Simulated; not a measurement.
## Electronic structure of Pd3Cl (slab) in real space

Input

```
crystal:
  lattice:
    - [2.7875943942, 0.0, 0.0]
    - [0.0, 2.7875943942, 0.0]
    - [0.0, 0.0, 19.3873314569]
  atoms:
    - { symbol: Pd, position: [0.5, 0.5, 0.2063202978] }
    - { symbol: Pd, position: [0.0, 0.0, 0.3065748042] }
    - { symbol: Pd, position: [0.5, 0.5, 0.4068291438] }
    - { symbol: Cl, position: [0.5, 0.6666666667, 0.522909772] }
basis:
  ecutwfc: 420
kpoints:
  mp_grid: { grid: [10, 10, 1] }
hamiltonian:
  xc: pbe
scf:
  occupations: { method: gaussian, width: 0.1 }
output:
  forces: true
  eigenvalues: true
  write_density: true
  write_potential: true
  elf: true
  volumetric_format: npy
relax:
  adjacent_minimum: "off"
  f_tol: 0.025
  max_steps: 16
  constraints: [{ sites: [0, 1, 2] }, { sites: [3], fix: xy }]
efield:
  axis: 3
  dipole_correction: true
  ramp_width: 0.04
```

Command:

```sh
dft run input.yaml --threads 1 --pin off --max-ram 3072MiB --backend cpu --events-out ev --progress --plain --runs-dir out
```

The fields are those of the relaxed geometry.

Computed without spin polarisation.

Level of theory: DFT PBE, scalar-relativistic, plane waves, PAW.

The density is the valence pseudo-density of a PAW calculation; it isn't the true density close to the nuclei.

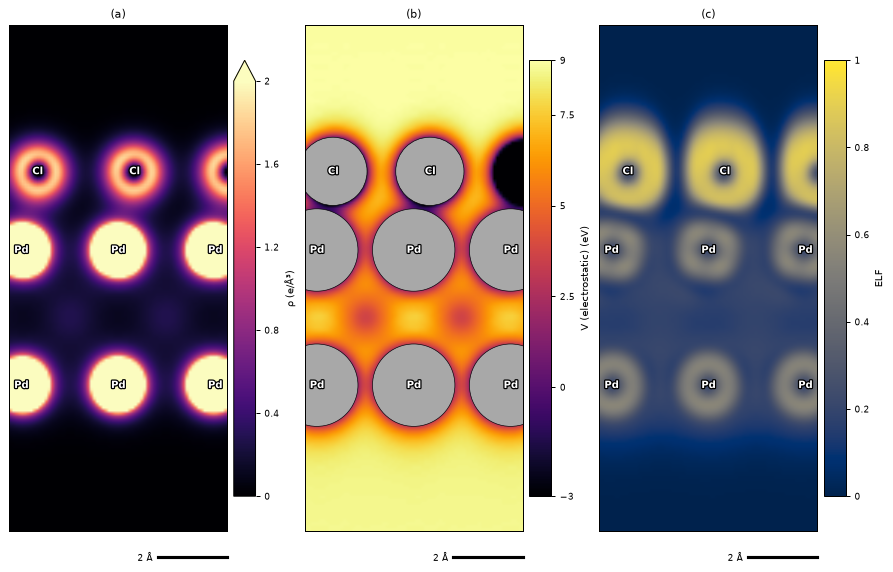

Figure 1. (a) valence pseudo-density; (b) electrostatic potential (local pseudopotential plus Hartree) felt by an electron; (c) ELF on the (100) plane of the calculation cell, a cut from vacuum to vacuum. Grey discs cover the atomic cores in the potential map.

> Read the bonding off the picture.

Atoms in the plane: Pd and Cl. Pd–Cl (2.31 Å): ρ at the midpoint is about 0.63 e/Å³; the ELF peaks at about 0.85 in the valence shell of Cl, 0.8 Å from its nucleus, and is about 0.30 at the midpoint. The density dies away to nearly zero in the vacuum. The features right at Pd lie inside the PAW spheres, where the map follows smoothed inner orbitals and isn't to be read closely. Outside the cores the potential energy rises away from the atoms and is highest in the vacuum; its zero is arbitrary.

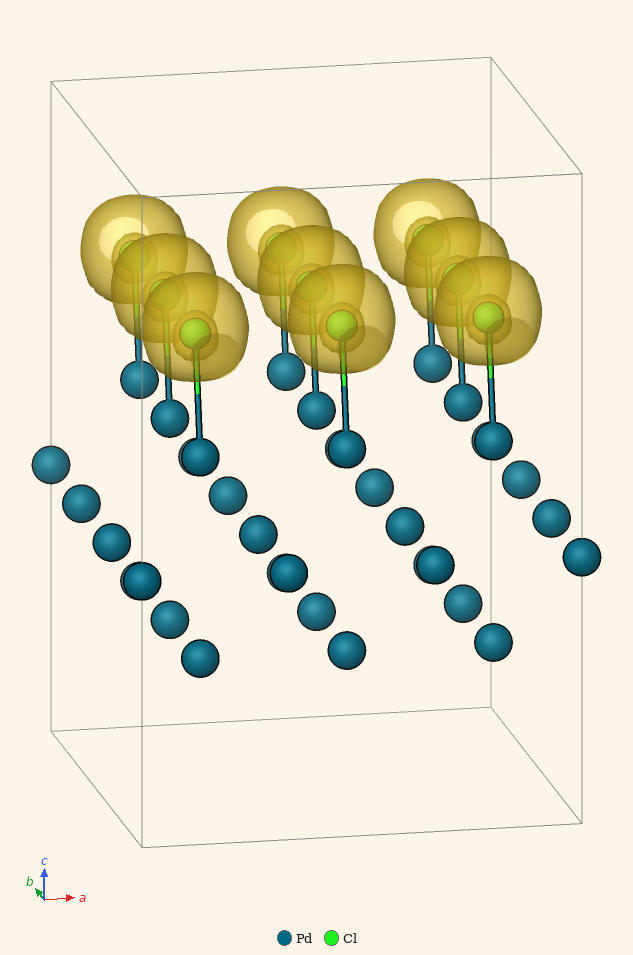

Figure 2. Isosurface of the ELF at 0.75 (yellow), seen slightly off an axis. Only the valence region is drawn (cores and ρ < 0.01 e/Å³ removed). Sticks mark near contacts.

> What do the ELF domains correspond to?

At this value the surface marks out one region wrapped around Cl (its valence shell), counted in one cell of 4 atoms. Counts are for one cell; the picture repeats the cell along the surface.

> Does the calculation give a band gap?

It is metallic or semimetallic at this level of theory: no gap opens.

The PBE relaxation behind this (4 atoms in its input) took 37 s on one thread of Intel Xeon Platinum 8488C (Sapphire Rapids), with a peak memory of 0.51 GiB. The host was shared with other jobs. The program was a development build.
